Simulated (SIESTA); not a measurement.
**Er: 7 runs along one coordinate**

System: Er (2 atoms in the cell).
Method: Kohn-Sham DFT of a periodic cell, PBEsol, PseudoDojo 3+ lanthanides (4f in the core), converted to PSML, spin-polarised (SIESTA 5.4.2).

The 7 runs differ only in the geometry, by an even scaling of the cell at fixed fractional positions. The structure derives from an entry of the Crystallography Open Database.

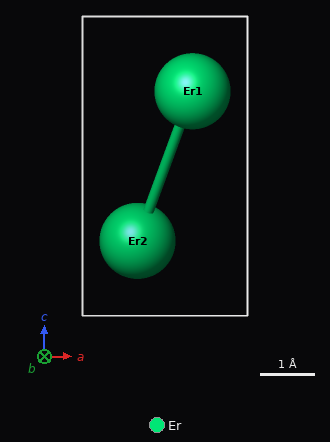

Figure 1. The structure of run 4 (ball-and-stick view of the cell of the calculation, along the b axis; atoms are numbered from 1 in the order of the input). An atom can appear more than once, as a periodic image.

## Input of run 4
```
SystemName                      Er
SystemLabel                     Er
NumberOfSpecies                 1
NumberOfAtoms                   2
%block ChemicalSpeciesLabel
  1  68 Er
%endblock ChemicalSpeciesLabel

LatticeConstant                 1.0 Ang
%block LatticeVectors
     3.5588000000     0.0000000000     0.0000000000
    -1.7794000000     3.0820112070     0.0000000000
     0.0000000000     0.0000000000     5.5874000000
%endblock LatticeVectors
AtomicCoordinatesFormat         Fractional
%block AtomicCoordinatesAndAtomicSpecies
     0.6666666667     0.3333333333     0.7500000000  1  Er
     0.3333333333     0.6666666667     0.2500000000  1  Er
%endblock AtomicCoordinatesAndAtomicSpecies

%block kgrid.MonkhorstPack
    9   0   0  0.0
    0   9   0  0.0
    0   0   5  0.0
%endblock kgrid.MonkhorstPack
XC.Functional                   GGA
XC.Authors                      PBEsol
PAO.BasisSize                   DZP
PAO.EnergyShift                 0.003 Ry
Mesh.Cutoff                     800 Ry
Spin                            polarized
%block DM.InitSpin
    1   3.000
    2   3.000
%endblock DM.InitSpin
OccupationFunction              FD
ElectronicTemperature           0.05 eV
MaxSCFIterations                200
SCF.MustConverge                false
SCF.Mixer.Method                Pulay
SCF.Mixer.Weight                0.1
SCF.Mixer.History               10
SCF.DM.Tolerance                5.0e-05
SCF.H.Tolerance                 1.0e-03 eV
WriteForces                     true
Charge.Mulliken                 end
Charge.Hirshfeld                end
Charge.Voronoi                  end
SaveRho                         true
SaveElectrostaticPotential      true
%block SyntheticAtoms
  1
  6 6 5 5
  2.0 0.0 1.0 0.0
%endblock SyntheticAtoms
%block PAO.Basis
  Er 5
  n=5 0 2
    3.497 0.000
  n=6 0 2
    8.378 0.000
  n=5 1 2
    4.240 0.000
  n=6 1 1
    8.378
  n=5 2 2
    8.686 0.000
%endblock PAO.Basis
```

Command:
```bash
siesta < Er.fdf > Er.out 2>&1
```

Run 2 has the same physical settings and fractional positions; its lattice vectors (Å) are:
```
   3.510702    0.000000    0.000000
  -1.755351    3.040357    0.000000
   0.000000    0.000000    5.511885
```

## Results, with one run withheld

```tsv
run	volume per atom (Å³)	free energy per atom, from the lowest run given (meV)	pressure (GPa)
1	28.804	0.00	0.27
2	29.416	?	?
3	30.029	5.46	−1.61
4	30.642	13.31	−2.47
5	31.255	24.28	−3.25
6	31.868	38.18	−3.99
7	32.481	54.80	−4.69
```

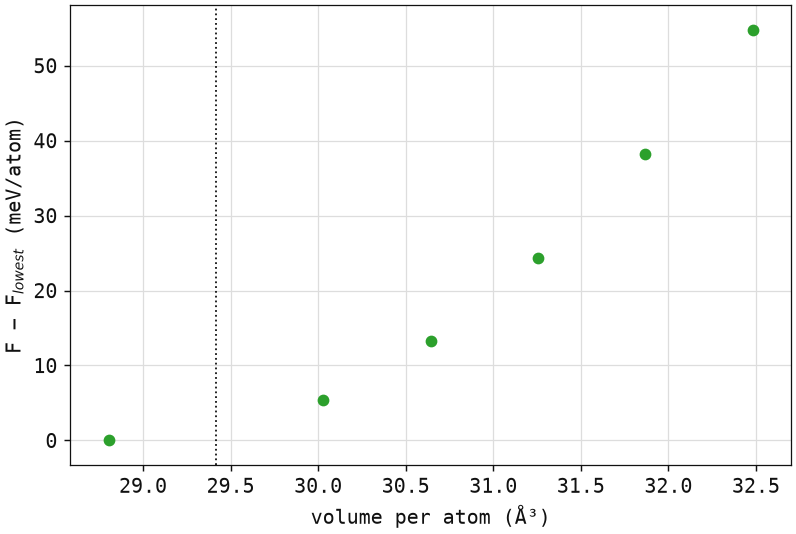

Figure 2. Free energy per atom of the runs given; the dotted line marks run 2.

Estimate the energy of run 2 from the others.

A cubic polynomial in V^(−2/3) (the Birch–Murnaghan form), fitted to the 6 runs given, misses them by under 0.01 meV per atom. With x = V^(−2/3) − 0.10176 Å⁻², it reads F = 15.946 − 7610.8 x + 9.3525e+05 x² − 7.8123e+06 x³ (meV per atom). At run 2 it gives 0.95 meV per atom, and the run itself gives 0.95. The slope of the fit gives a pressure −dF/dV of −0.72 GPa there, and the run prints −0.73 GPa. The fit has its minimum at 28.951 Å³ per atom, where V d²F/dV² gives 46.2 GPa. Cell shape and fractional positions are held, so this is the stiffness under even scaling; the relaxed bulk modulus wasn't computed.

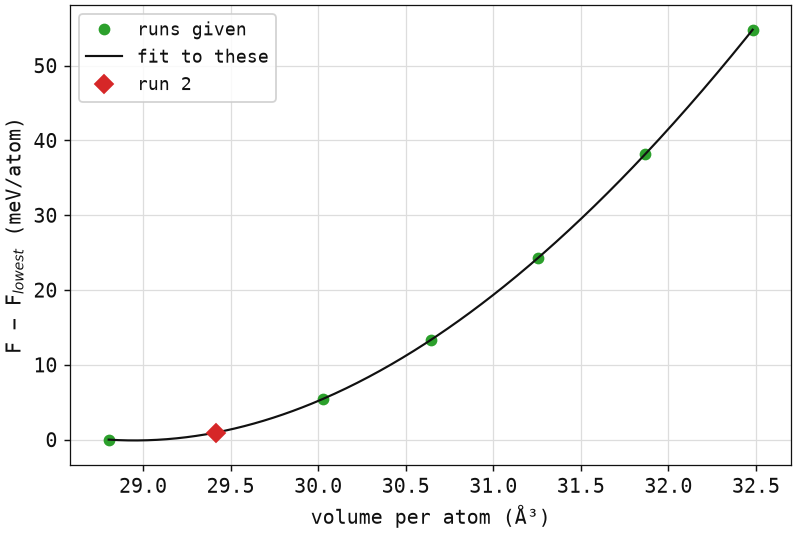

Figure 3. The fit and the withheld run.

## Some lines of the output (run 2)
```
[...]
outcell: Cell volume (Ang**3)        :     58.8327
stepf: Fermi-Dirac step function
siesta: Etot    =     -2450.061954
siesta: FreeEng =     -2450.081588
        iscf     Eharris(eV)        E_KS(eV)     FreeEng(eV)     dDmax    Ef(eV) dHmax(eV)
siesta: E_KS(eV) =            -2450.5443
siesta: E_KS - E_eggbox =     -2450.5443
siesta: Etot    =     -2450.544250
siesta: FreeEng =     -2450.572859
siesta:         Fermi =      -3.779307
siesta: Cell volume =         58.832702 Ang**3
    Orbital volume contribution        =           3.686961 eV
```

Notes on the run: xc_check: WARNING: Pseudopotential generated with GGA PBE functional. Points of doubt noted for this run: mulliken charges of long orbitals; trivalent lanthanide file without f moment. With a small basis of atomic orbitals these values can differ much from converged plane-wave results.

Run times: 7 timed runs behind this (PBEsol single point; inputs of 2 atoms) took 2.8 to 3 min of wall time each (median 2.8 min), on one thread of Arm Neoverse V2. Launch command of the longest: `siesta Er.fdf > Er.out 2>&1`. The hosts were shared with other jobs.
